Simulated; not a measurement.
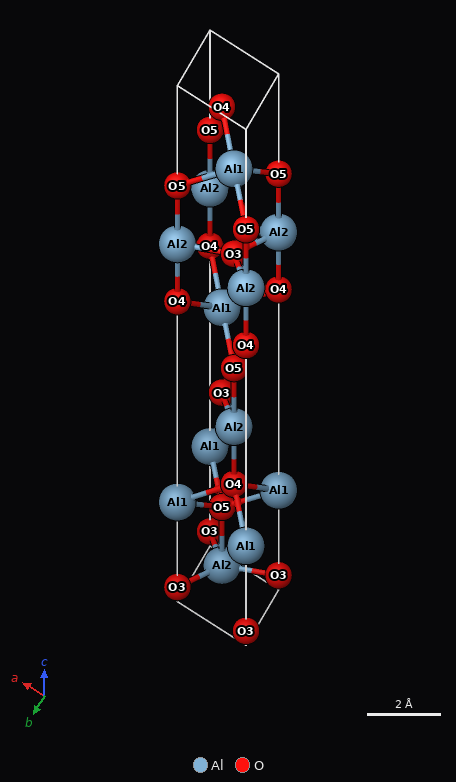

Figure 1. The structure as given in the input (ball-and-stick view of the cell 3 times as large as that of the calculation, set on its symmetry axes, seen at an oblique angle; atoms are numbered from 1 in the order of the input). Near neighbours in the crystal (not all of them lie inside the picture): Al has 6 O at 1.89 to 1.91 Å; Al has 5 O at 1.65 to 1.96 Å; O has 3 Al at 1.65 Å; O has 4 Al at 1.89 to 1.96 Å.

Al₂O₃: single-point calculation

System: Al₂O₃ (5 atoms in the cell).
Method: DFT PBEsol, scalar-relativistic, plane waves, PAW, PAW set soft_1, no spin polarisation.

The structure derives from a Materials Project entry. Figures and captions count atoms from 1; the log counts them from 0 in places.

## The input
```yaml
crystal:
  lattice:
    - [1.4287, 0.8248603296, 5.7735195993]
    - [-1.4287, 0.8248603296, 5.7735195993]
    - [0.0, -1.6497206592, 5.7735195993]
  atoms:
    - { symbol: Al, position: [0.8070662345, 0.8070662345, 0.8070662345] }
    - { symbol: Al, position: [0.3067220637, 0.3067220637, 0.3067220637] }
    - { symbol: O, position: [0.9717869623, 0.9717869623, 0.9717869623] }
    - { symbol: O, position: [0.4178883852, 0.4178883852, 0.4178883852] }
    - { symbol: O, position: [0.1935353343, 0.1935353343, 0.1935353343] }
basis:
  ecutwfc: 520.0
kpoints:
  mp_grid: { grid: [9, 9, 9] }
hamiltonian:
  xc: pbesol
  pseudopotentials: { kind: paw, paw: { folder: soft_1 } }
scf:
  occupations: { method: gaussian, width: 0.05 }
output:
  forces: true
  stress: true
  eigenvalues: true
  write_density: true
  write_potential: true
  elf: true
  volumetric_format: npy
```

Run on 1 thread of Intel Xeon (Granite Rapids), 32 GiB of memory available, shared host.

Launched with:
```bash
dft run input.yaml --threads 1 --pin off --max-ram 2048MiB --backend cpu --events-out ev --progress --plain --runs-dir out
```

## Output
```
Warning: [file] the record states the generating functional pbe (its physics header spells it `PBE`), which answers neither for hamiltonian.xc's functional nor for the pbesol family's — results may be inconsistent (PPs are generated against a specific XC)
Warning: [file] the record states the generating functional pbe (its physics header spells it `PBE`), which answers neither for hamiltonian.xc's functional nor for the pbesol family's — results may be inconsistent (PPs are generated against a specific XC)
basis.fft_grid_basis auto: the FFT boxes are laid along the combinations [[1, -1, 0], [0, 1, 0], [0, -1, 1]] of the cell's own vectors, 2.857, 6.005 and 2.857 Å long. The dense box has 24×45×24 points. Along the cell's own vectors, as sized, it would have 45×45×45, 3.52 times as many. Of the 6 symmetry operations that the crystal satisfies within crystal.symmetry.tolerance (time reversal apart; of a slab, those that keep its plane) the dense box along the cell's own vectors carries 6, and the one as laid loses 4 of those. basis.fft_grid_basis: typed keeps the cell's own vectors: state it where this run's energies or levels are differenced outside the engine with another run's, or held beside a run that keeps those vectors. Those combinations have planes normal to reciprocal vector 3, as the cell's own vectors have. Each planar average written beside output.write_density, output.write_potential has a row for each plane of the box: 24. The volumetric files lie along those combinations, not along the cell's own vectors: a cube or XSF file states them, and fields.json those of NumPy files.
Engine: dft, x86_64-unknown-linux-gnu
Pseudopotentials: kind: paw
Pseudopotential: Al, paw, valence charge 3, recommended cutoff 420 eV (normal), [file]
Pseudopotential: O, paw, valence charge 6, recommended cutoff 420 eV (normal), [file]
Functional definition: PBEsol
  exchange = pbesol_x
  correlation = pbesol_c
Crystal: 5 atoms, lattice volume = 40.824 Å³
Basis set: ecut = 520 eV, 1113 PW (Γ), FFT grids on a1−a2, a2, −a2+a3, exchange–correlation on 48×90×48 points (8 copies of the dense FFT grid, shifted against one another)
Bands: 17, of which v1, the nominal top of the filled ones, is band 12 counted from 1 (11 counted from 0)
Symmetry: 6 space group operations
Space group: R3m (ITA 160), of the structure as read, at distance tolerance 3.4e-5 Å
k-points: 85 of 729 (time reversal used)
Non-local potential: Al, projectors of the file, l = 0: 2, l = 1: 2, l = 2: 1
Non-local potential: O, projectors of the file, l = 0: 2, l = 1: 2, l = 2: 1
PAW form: soft (Blöchl's): semilocal exchange-correlation on the pseudo side does not see the compensation charge
PAW frozen core: Al, regenerated for the run's functional, and the local potential with it (the file was generated under x = pbe(κ = 0.804, μ = 0.2195149727645171), c = pbe(β = 0.06672455060314922))
PAW frozen core: O, regenerated for the run's functional, and the local potential with it (the file was generated under x = pbe(κ = 0.804, μ = 0.2195149727645171), c = pbe(β = 0.06672455060314922))
PAW one-centre angular grid: Al, 110 points (default); XC on 64 Gauss nodes
PAW one-centre angular grid: O, 110 points (default); XC on 64 Gauss nodes
Initial density: superposition of atomic densities (chi_scale 0.1, normalization cell, long waves kept (reshape's long-wave potential 0.01 eV rms))
Initial wavefunctions: pseudopotential atomic-orbital guess
Functional: x = pbesol(κ = 0.804, μ = 0.12345679012345678), c = pbesol(β = 0.046)
SCF iter   1: F=—  HF=-2740.722817 eV  |F-HF|=—  |Δ(HF+E_count)|=         —  Δρ=1.43e-1  dr2=7.59e0  ethr=3.10e-3  ⟨swp⟩=5.9  Hψ=8282  notcnv=0
preconditioner: auto → none  [insulator: Δε(μ)=6.732 eV  Ē_g=18.946 eV  σ=0.050 eV  W_gap=1.00  n_scr=4 (ndim 8)  ℏωp=28.5 eV  f_vac=0.000  D(μ)=0.00/eV (n_scr^D=0)  ε∞_Penn≈3.3]
SCF iter   2: F=—  HF=-2738.580128 eV  |F-HF|=—  |Δ(HF+E_count)|=    2.14e0  Δρ=6.70e-2  dr2=7.16e-1  ethr=3.10e-3  ⟨swp⟩=3.0  Hψ=3884  notcnv=0  defer=85
SCF iter   3: F=—  HF=-2738.365295 eV  |F-HF|=—  |Δ(HF+E_count)|=   2.15e-1  Δρ=2.09e-2  dr2=8.03e-2  ethr=2.98e-3  ⟨swp⟩=2.2  Hψ=2762  notcnv=0  defer=85
SCF iter   4: F=—  HF=-2738.354390 eV  |F-HF|=—  |Δ(HF+E_count)|=   1.09e-2  Δρ=2.03e-3  dr2=1.09e-3  ethr=3.35e-4  ⟨swp⟩=2.0  Hψ=1979  notcnv=0  defer=85
SCF iter   5: F=—  HF=-2738.354233 eV  |F-HF|=—  |Δ(HF+E_count)|=   1.57e-4  Δρ=4.26e-4  dr2=2.54e-5  ethr=4.55e-6  ⟨swp⟩=2.0  Hψ=2137  notcnv=0  defer=85
SCF iter   6: F=—  HF=-2738.354265 eV  |F-HF|=—  |Δ(HF+E_count)|=   3.20e-5  Δρ=8.39e-5  dr2=1.89e-6  ethr=1.06e-7  ⟨swp⟩=2.5  Hψ=2436  notcnv=0  defer=85
SCF iter   7: F=—  HF=-2738.354264 eV  |F-HF|=—  |Δ(HF+E_count)|=   2.14e-7  Δρ=2.19e-5  dr2=1.58e-7  ethr=7.88e-9  ⟨swp⟩=2.0  Hψ=2133  notcnv=0  defer=85
SCF iter   8: F=-2738.354264 eV  HF=-2738.354264 eV  |F-HF|=4.29e-10  |Δ(HF+E_count)|=   4.04e-8  Δρ=5.69e-6  dr2=5.03e-9  ethr=4.17e-10  ⟨swp⟩=13.3  Hψ=10592  notcnv=0
SCF 1 converged in 8 iterations: F = -2738.354264 eV  dr2 = 5.03e-9
  greatest PAW one-centre occupation: 0.871 electrons in one spin orbital (limit 2), on the O atom at site 2 (counted from 0), in its partial waves of l = 0
```

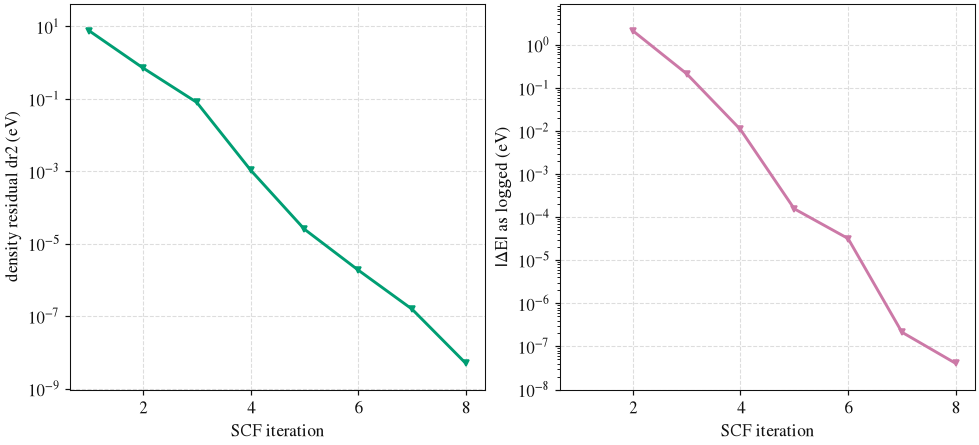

Figure 2. Convergence of the self-consistent field: density residual dr2 and size of the energy change against the SCF iteration. The residual falls at every step.

```
SCF converged after 8 iterations
Free energy (F): -2738.354264 eV
Harris-Foulkes:  -2738.354264 eV  (|F-HF|=4.29e-10)
Internal energy: -2738.354264 eV  (E = F + TS)
E sigma→0 (E₀):  -2738.354264 eV
Fermi energy:    11.540724 eV
--- Per-component energies (eV) ---
  E_band       = 37.463858
  E_kinetic    = 577.361464
  E_local      = -974.908432  (includes V_loc(G=0)·N_el)
  E_nonlocal   = 180.709308
  E_hartree    = 368.799746
  E_xc         = -294.616186
  E_vxc        = -340.934200  (∫ρ·V_xc dr)
  E_paw        = -1389.040311  (= ΣΔE_a)
  E_vpaw       = -142.363878  (= ΣTr[D̂ρ^β])
  E_aug_tail   = 0.000644  (compensation charges beyond the density's cutoff)
  E_ewald      = -1206.804639
  E_core_change = 0.144142  (= ΣΔE_core)
  E_smearing   = -0.000000  (= −TS)
  E_closure    = 0.000000  (closes the sum)
  Σ components = -2738.354264   (vs F -2738.354264, Δ=0.00e0)
--- Forces (eV/Å), atoms counted from 1 ---
  atom   1  Al     0.00000000     0.00000000    -0.23014525
  atom   2  Al     0.00000000     0.00000000     0.14004116
  atom   3  O      0.00000000     0.00000000    -0.03258826
  atom   4  O      0.00000000     0.00000000    -0.54540600
  atom   5  O      0.00000000    -0.00000000     0.66811467
  max |Σ_I F_I| component: 1.63e-5 eV/Å
--- Stress (GPa, compression-positive) ---
       42.925122       0.000000       0.000000
        0.000000      42.925122       0.000000
        0.000000       0.000000      11.915868
  P = ⅓ Tr σ = 32.5887 GPa (325.887 kbar)
--- Band table (eV; the first three rows and the last of 85) ---
  k-point 0: bands = ["-11.7720", "-9.7480", "-8.2603", "3.5459", "3.7347", "4.4464", "4.4464", "7.1096", "7.1096", "8.0961", "8.0961", "8.9188", "14.1626", "17.3969", "17.6716", "22.5075", "22.5075"]
  k-point 1: bands = ["-11.6253", "-9.6424", "-8.1844", "3.1422", "3.6954", "4.3756", "4.5074", "6.7550", "6.9574", "7.5677", "8.0693", "8.7409", "14.7994", "17.8759", "18.0448", "21.8506", "22.3409"]
  k-point 2: bands = ["-11.2252", "-9.3507", "-8.0083", "2.2864", "3.4036", "4.2032", "4.4959", "5.8428", "6.6152", "6.9712", "7.9748", "8.2884", "15.8543", "18.3150", "19.0156", "20.9227", "21.8593"]
  k-point 84: bands = ["-11.4471", "-10.1564", "-7.7643", "2.2292", "3.8909", "4.3649", "6.0960", "6.3048", "7.0283", "7.4713", "8.0043", "8.1146", "15.6128", "16.9911", "17.9196", "22.0526", "22.7870"]
```

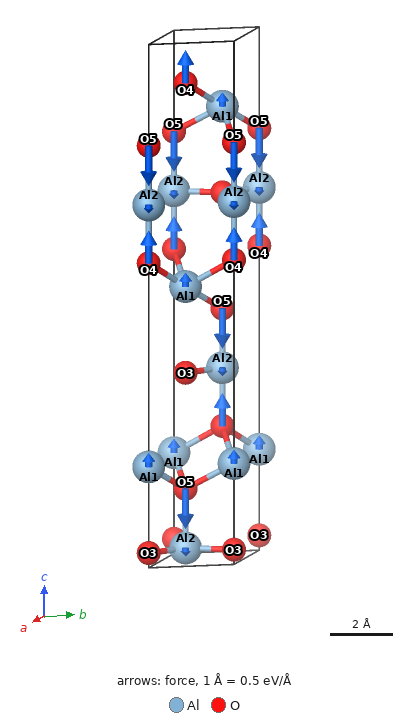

Figure 3. Forces on the atoms as blue arrows (ball-and-stick view of the cell 3 times as large as that of the calculation, set on its symmetry axes, seen slightly off an axis; atoms are numbered from 1 in the order of the input); the smallest are left out. The largest act on O5 (0.67 eV/Å); O4 (0.55 eV/Å); Al1 (0.23 eV/Å). The geometry is not a stationary point of this energy.

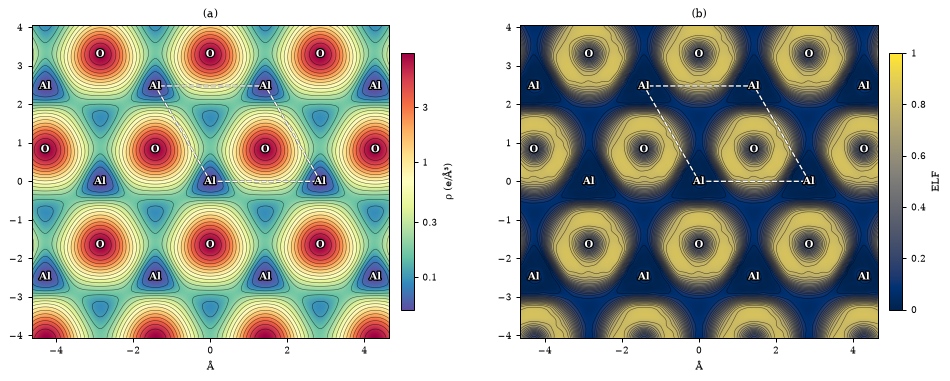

Figure 4. (a) valence charge density (pseudo); (b) electron localisation function on the (001) plane of the conventional cell. The section cuts through Al and O sites. Al–O (1.65 Å): the density is about 0.94 e/Å³ at the midpoint; the ELF is about 0.80 at the midpoint. Away from the nuclei the density in this plane falls to 0.09 e/Å³ at its lowest. Core electrons are frozen (PAW), so the fields are smoothed inside the atomic spheres.

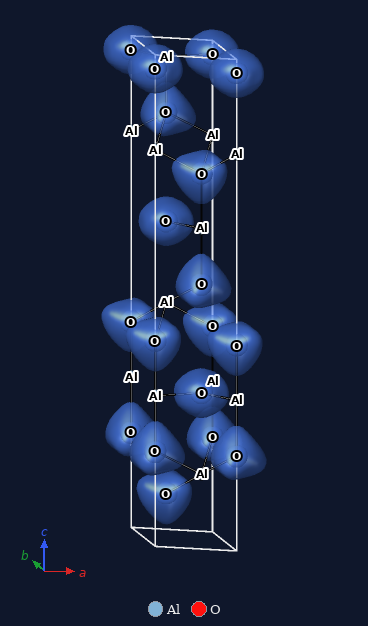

Figure 5. Isosurface of the electron localisation function at 0.7 (blue), seen slightly off an axis. Only the valence region is drawn (cores and ρ < 0.01 e/Å³ removed). Sticks mark near contacts. The outline is the cell set on symmetry axes. Along the contacts the grid gives the following. Al–O (1.65 Å): the ELF is about 0.85 at the midpoint. Al–O (1.89 Å): the ELF is about 0.80 at the midpoint.

## Summary

| quantity | value |
| --- | --- |
| outcome | converged |
| space group (tolerance 0.01 Å) | R3m (160) |
| electrons treated | 24 |
| free energy | −2738.3543 eV |
| Fermi energy | 11.541 eV |
| gap on the k-point mesh | 5.24 eV |
| pressure | 32.59 GPa |
| largest force (length of the vector) | 0.668 eV/Å |
| wall time | 5.4 s |
| peak memory | 0.43 GiB |

## Notes

Warnings of the run: the PAW datasets were made with another functional.
